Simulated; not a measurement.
## Single-point calculation of GaSb

GaSb (F-43m, 2 atoms in the cell), computed with DFT r2SCAN, scalar-relativistic, plane waves, PAW, no spin polarisation.

The structure derives from a Materials Project entry. It belongs to a series of runs on one base structure; here: band edges and mean potential of the bulk. Figures and captions count atoms from 1; the log counts them from 0 in places.

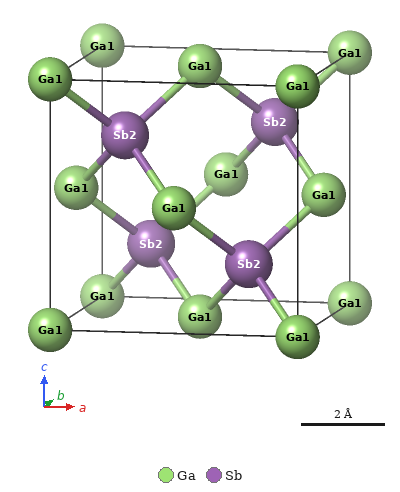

*The structure as given in the input (ball-and-stick view of the cell 4 times as large as that of the calculation, set on its symmetry axes, seen slightly off an axis; atoms are numbered from 1 in the order of the input). An atom can appear more than once, as a periodic image.*

Results in brief:

```tsv
quantity	value
outcome	converged
space group (tolerance 0.01 Å)	F-43m (216)
electrons treated	28
free energy	−10289.8647 eV
Fermi energy	7.635 eV
gap on the k-point mesh	0.41 eV
gap on the band path	0.41 eV
pressure	0.00 GPa
largest force (length of the vector)	under 0.001 eV/Å
hardware	8 threads of Intel Xeon @ 2.50GHz (Skylake/Cascade Lake), 192 GiB of memory available, shared host
wall time	5 s (CPU time 27 s)
peak memory	0.65 GiB
```

Input:
```yaml
crystal:
  lattice:
    - [0.0, 3.0661464258, 3.0661464258]
    - [3.0661464258, 0.0, 3.0661464258]
    - [3.0661464258, 3.0661464258, 0.0]
  atoms:
    - { symbol: Ga, position: [0.0, 0.0, 0.0] }
    - { symbol: Sb, position: [0.25, 0.25, 0.25] }
basis:
  ecutwfc: 500
kpoints:
  mp_grid: { grid: [10, 10, 10] }
  band_path: { path: [VBM, CBM], npoints: 2 }
hamiltonian:
  xc: r2scan
scf:
  occupations: { method: gaussian, width: 0.02 }
output:
  forces: true
  stress: true
  eigenvalues: true
```

Launched with:
```bash
dft run input.yaml --threads 8 --pin off --max-ram 20480MiB --backend cpu --events-out ev --progress --plain --runs-dir out
```

Output:
```
Engine: dft, x86_64-unknown-linux-gnu
Pseudopotentials: kind: paw
Pseudopotential: Ga, paw, valence charge 13, recommended cutoff 500 eV (meta_gga), Ga.paw
Pseudopotential: Sb, paw, valence charge 15, recommended cutoff 500 eV (meta_gga), Sb.paw
Functional definition: r2SCAN
  parameter k0 = 0.174
  parameter k1 = 0.065
  parameter a1 = 4.9479
  exchange = r2scan_x(k0 = k0, k1 = k1, a1 = a1)
  correlation = r2scan_c
Crystal: 2 atoms, lattice volume = 57.651 Å³
Basis set: ecut = 500 eV, 1459 PW (Γ), exchange–correlation on 128×128×128 points (64 copies of the dense FFT grid, shifted against one another)
Bands: 18, of which v1, the nominal top of the filled ones, is band 14 counted from 1 (13 counted from 0)
Symmetry: 24 space group operations
Space group: F-43m (ITA 216), of the structure as read, at distance tolerance 3.9e-5 Å
k-points: 47 of 1000 (time reversal used)
Non-local potential: Ga, projectors of the file, l = 0: 2, l = 1: 2, l = 2: 3, l = 3: 1
Non-local potential: Sb, projectors of the file, l = 0: 2, l = 1: 2, l = 2: 2, l = 3: 2
PAW form: soft (Blöchl's): semilocal exchange-correlation on the pseudo side does not see the compensation charge
PAW frozen core: Ga, regenerated for the run's functional (the file was generated under x = pbe(κ = 0.804, μ = 0.2195149727645171), c = pbe(β = 0.06672455060314922))
PAW frozen core: Sb, regenerated for the run's functional (the file was generated under x = pbe(κ = 0.804, μ = 0.2195149727645171), c = pbe(β = 0.06672455060314922))
PAW one-centre angular grid: Ga, 590 points (default); XC on 160 Gauss nodes
PAW one-centre angular grid: Sb, 590 points (default); XC on 160 Gauss nodes
Initial density: superposition of atomic densities (neutral atoms: chi_scale 0, normalization atom), corrected by the library's trained network
Initial wavefunctions: pseudopotential atomic-orbital guess
Functional: x = r2scan, c = r2scan; τ floored in thin density (d = 2e-4 eV/Å³)
SCF iter   1: F=—  HF=-10289.857544 eV  |F-HF|=—  |Δ(HF+E_count)|=         —  Δρ=7.64e-3  dr2=1.47e-2  dr2_τ=3.13e-3  ethr=1.77e-3  ⟨swp⟩=6.1  Hψ=4493  notcnv=0
preconditioner: auto → none  [insulator: Δε(μ)=0.339 eV  Ē_g=15.356 eV  σ=0.020 eV  W_gap=1.00  n_scr=14 (ndim 8)  ℏωp=20.7 eV  f_vac=0.096  D(μ)=0.00/eV (n_scr^D=0)  ε∞_Penn≈2.8]
SCF iter   2: F=—  HF=-10289.865188 eV  |F-HF|=—  |Δ(HF+E_count)|=   7.64e-3  Δρ=1.98e-3  dr2=1.98e-3  dr2_τ=3.85e-5  ethr=5.27e-5  ⟨swp⟩=3.0  Hψ=1973  notcnv=0
SCF iter   3: F=—  HF=-10289.864500 eV  |F-HF|=—  |Δ(HF+E_count)|=   6.89e-4  Δρ=1.60e-3  dr2=4.92e-4  dr2_τ=6.96e-6  ethr=7.06e-6  ⟨swp⟩=2.0  Hψ=1457  notcnv=0
SCF iter   4: F=—  HF=-10289.864720 eV  |F-HF|=—  |Δ(HF+E_count)|=   2.20e-4  Δρ=2.69e-4  dr2=1.50e-5  dr2_τ=5.63e-7  ethr=1.76e-6  ⟨swp⟩=2.7  Hψ=1036  notcnv=0
SCF iter   5: F=—  HF=-10289.864718 eV  |F-HF|=—  |Δ(HF+E_count)|=   2.13e-6  Δρ=2.74e-5  dr2=5.80e-7  dr2_τ=5.41e-9  ethr=5.35e-8  ⟨swp⟩=2.9  Hψ=1466  notcnv=0
SCF iter   6: F=-10289.864718 eV  HF=-10289.864718 eV  |F-HF|=3.52e-9  |Δ(HF+E_count)|=   1.19e-7  Δρ=6.92e-6  dr2=1.61e-8  dr2_τ=4.31e-10  ethr=3.57e-10  ⟨swp⟩=6.9  Hψ=4119  notcnv=0
SCF 1 converged in 6 iterations: F = -10289.864718 eV  dr2 = 1.61e-8
  greatest PAW one-centre occupation: 0.993 electrons in one spin orbital (limit 2), on the Ga atom at site 0 (counted from 0), in its partial waves of l = 2
```

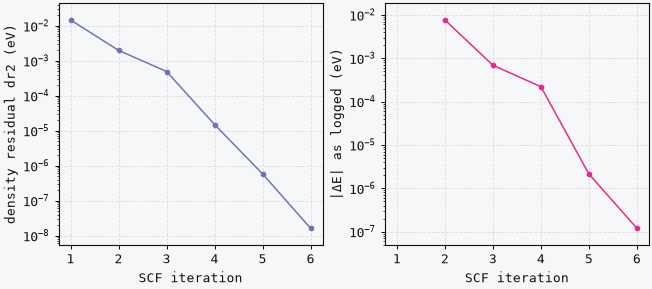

*Convergence of the self-consistent field: density residual dr2 and size of the energy change against the SCF iteration.*

The residual falls at every step.

```
NSCF: frozen V_eff on 16 k-points
NSCF: frozen V_eff on 16 k-points
NSCF: frozen V_eff on 16 k-points
NSCF: frozen V_eff on 2 k-points
NSCF: frozen V_eff on 5 k-points
NSCF: frozen V_eff on 2 k-points
NSCF: frozen V_eff on 2 k-points
NSCF: frozen V_eff on 2 k-points
NSCF: frozen V_eff on 2 k-points
NSCF: frozen V_eff on 2 k-points
NSCF: frozen V_eff on 2 k-points
NSCF: frozen V_eff on 3 k-points
SCF converged after 6 iterations
Free energy (F): -10289.864718 eV
Harris-Foulkes:  -10289.864718 eV  (|F-HF|=3.52e-9)
Internal energy: -10289.864718 eV  (E = F + TS)
E sigma→0 (E₀):  -10289.864718 eV
Fermi energy:    7.634675 eV
--- Per-component energies (eV) ---
  E_band       = -281.791521
  E_kinetic    = 321.367157
  E_local      = -3926.269983  (includes V_loc(G=0)·N_el)
  E_nonlocal   = 790.219281
  E_hartree    = 1808.798561
  E_xc         = -189.229834
  E_vxc        = -161.629789  (∫ρ·V_xc dr)
  E_paw        = -6606.496398  (= ΣΔE_a)
  E_vpaw       = -933.132118  (= ΣTr[D̂ρ^β])
  E_aug_tail   = -0.000037  (compensation charges beyond the density's cutoff)
  E_vtau       = 10.063923  (kinetic-family band-sum trace: ∫τ·v_τ [+ j·A + Jᵃ·Aᵃ] dr)
  E_ewald      = -2488.106432
  E_core_change = -0.147033  (= ΣΔE_core)
  E_smearing   = -0.000000  (= −TS)
  E_closure    = -0.000000  (closes the sum)
  Σ components = -10289.864718   (vs F -10289.864718, Δ=0.00e0)
--- Forces (eV/Å), atoms counted from 1 ---
  atom   1  Ga     0.00000000    -0.00000000     0.00000000
  atom   2  Sb    -0.00000000    -0.00000000     0.00000000
  max |Σ_I F_I| component: 5.55e-17 eV/Å
--- Stress (GPa, compression-positive) ---
       -0.000695       0.000000      -0.000000
        0.000000      -0.000695       0.000000
       -0.000000       0.000000      -0.000695
  P = ⅓ Tr σ = -0.0007 GPa (-0.007 kbar)
--- Band table (eV; the first three rows and the last of 47) ---
  k-point 0: bands = ["-22.0570", "-22.0570", "-22.0570", "-22.0325", "-22.0325", "-8.0350", "-8.0350", "-8.0350", "-7.9796", "-7.9796", "-4.4473", "7.4279", "7.4279", "7.4279", "7.8404", "10.4232", "10.4232", "10.4232"]
  k-point 1: bands = ["-22.0569", "-22.0566", "-22.0566", "-22.0324", "-22.0324", "-8.0380", "-8.0337", "-8.0337", "-7.9798", "-7.9798", "-4.3396", "5.9110", "7.2514", "7.2514", "8.6798", "10.6679", "10.6679", "10.8723"]
  k-point 2: bands = ["-22.0567", "-22.0558", "-22.0558", "-22.0322", "-22.0322", "-8.0456", "-8.0304", "-8.0304", "-7.9802", "-7.9802", "-4.0261", "4.1652", "6.8855", "6.8855", "8.6504", "11.1439", "11.1439", "12.2422"]
  k-point 46: bands = ["-22.0570", "-22.0534", "-22.0502", "-22.0332", "-22.0301", "-8.0780", "-8.0142", "-8.0099", "-7.9869", "-7.9797", "-1.8315", "0.5587", "4.0509", "4.2605", "10.8307", "11.1485", "13.2190", "13.2339"]
```

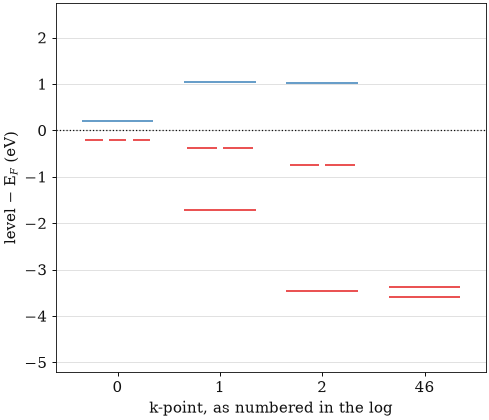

*Kohn–Sham levels near the Fermi level (dotted) at the few k-points that the log prints; levels within 0.02 eV of each other stand side by side.*

Among these points the highest filled and lowest empty levels are 0.41 eV apart, which is the gap on the mesh.
